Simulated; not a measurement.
# ZnS: infrared lines

ZnS (space group F4̄3m, No. 216); a = 5.390 Å. Zone-centre modes computed with r²SCAN from displaced atoms in supercells that cover a 6 × 6 × 6 mesh of wavevectors (a plane-wave cutoff of 500 eV and 6 × 6 × 6 k-points for the unit cell), at the computed lattice constants. Each line is drawn with a width of 8 cm⁻¹, chosen for the plot; the lines are those of transverse modes, and the longitudinal ones of polar modes lie higher.

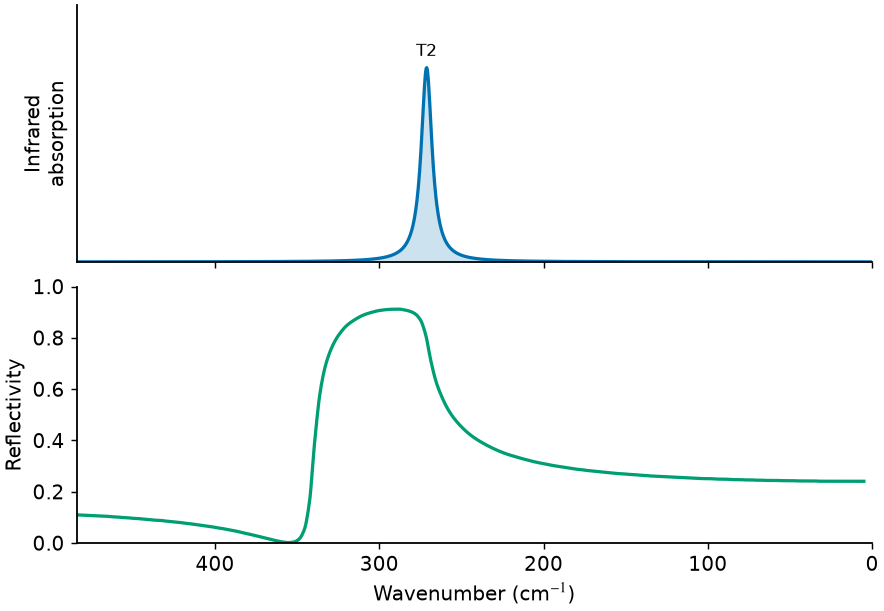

With two atoms in the primitive cell there are 3 optical modes. The two transverse ones lie at 271.2 cm⁻¹; the longitudinal one is lifted by its electric field. More than 80 % of the light is reflected from about 270 to 325 cm⁻¹: the reststrahlen band. The reflectivity treats each mode as an oscillator whose damping is assumed to be 2 % of its frequency.

The run (finite-displacement phonons and thermal conductivity, r2SCAN, ZnS, 2 atoms in the unit cell, k-mesh 6×6×6, cutoff 500 eV, q-mesh 6×6×6, third-order supercell 3×3×3, dense mesh 19×19×19) took 4.3 min on 1 × NVIDIA GB200 (shared by up to 2 runs) with 18 threads of Arm Neoverse V2, shared host.
